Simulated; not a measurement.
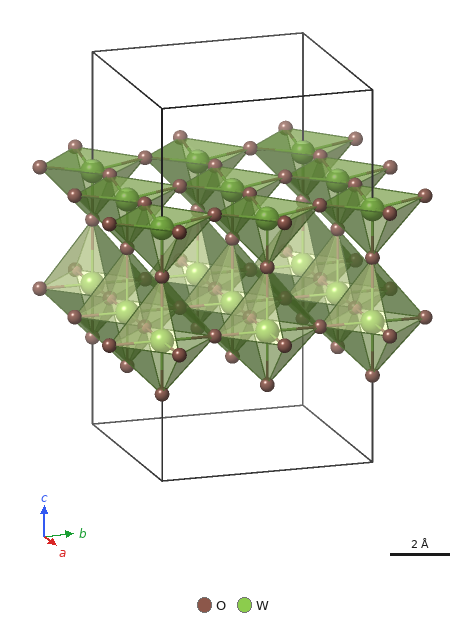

**Figure 1.** The structure (polyhedral view of the 2 × 2 repeat of the cell, with the vacuum cut short, seen slightly off an axis; polyhedra are completed across the faces of the cell).

## Run report: WO3, single-point calculation (part 1 of 3)

System: WO3 (slab, 8 atoms in the cell).
Method: DFT PBE, scalar-relativistic, plane waves, PAW, spin-polarised.

The structure derives from a Materials Project entry. It belongs to a series of runs on one base structure; here: the slab alone at its places under the adsorbate. Figures and captions count atoms from 1; the log counts them from 0 in places.

## Output
```
Engine: dft, aarch64-unknown-linux-gnu
Pseudopotentials: kind: paw
Pseudopotential: O, paw, valence charge 6, recommended cutoff 420 eV (normal), O.paw
Pseudopotential: W, paw, valence charge 14, recommended cutoff 420 eV (normal), W.paw
Functional definition: PBE
  parameter kappa = 0.804
  parameter beta = 0.06672455060314922
  exchange = pbe_x(kappa = kappa, mu = beta*pi^2/3)
  correlation = pbe_c(beta = beta)
Crystal: 8 atoms, lattice volume = 405.776 Å³
Basis set: ecut = 420 eV, 7877 PW (Γ), exchange–correlation on 54×54×384 points (8 copies of the dense FFT grid, shifted against one another)
Bands: 41, of which v1, the nominal top of the filled ones, is band 32 counted from 1 (31 counted from 0)
Symmetry: 4 space group operations
k-points: 16 of 49
Non-local potential: O, projectors of the file, l = 0: 2, l = 1: 2, l = 2: 1
Non-local potential: W, projectors of the file, l = 0: 3, l = 1: 2, l = 2: 2, l = 3: 1
PAW form: soft (Blöchl's): semilocal exchange-correlation on the pseudo side does not see the compensation charge
PAW one-centre angular grid: O, 110 points (default); XC on 64 Gauss nodes
PAW one-centre angular grid: W, 590 points (default); XC on 64 Gauss nodes
Initial density: superposition of atomic densities (neutral atoms: chi_scale 0, normalization atom)
Starting moments: Σ|m| = 0.33 μB on 1 of 8 sites
Initial wavefunctions: pseudopotential atomic-orbital guess
Functional: x = pbe(κ = 0.804, μ = 0.2195149727645171), c = pbe(β = 0.06672455060314922)
```

Timing: the PBE single point behind this (8 atoms in its input) needed 86 s on 2 threads of Arm Neoverse V1, with a peak memory of 0.81 GiB. Command: `dft run input.yaml --threads 2 --pin off --max-ram 4423MiB --backend cpu --events-out ev --progress --plain --runs-dir out`. The host was shared, and the program was a development build.
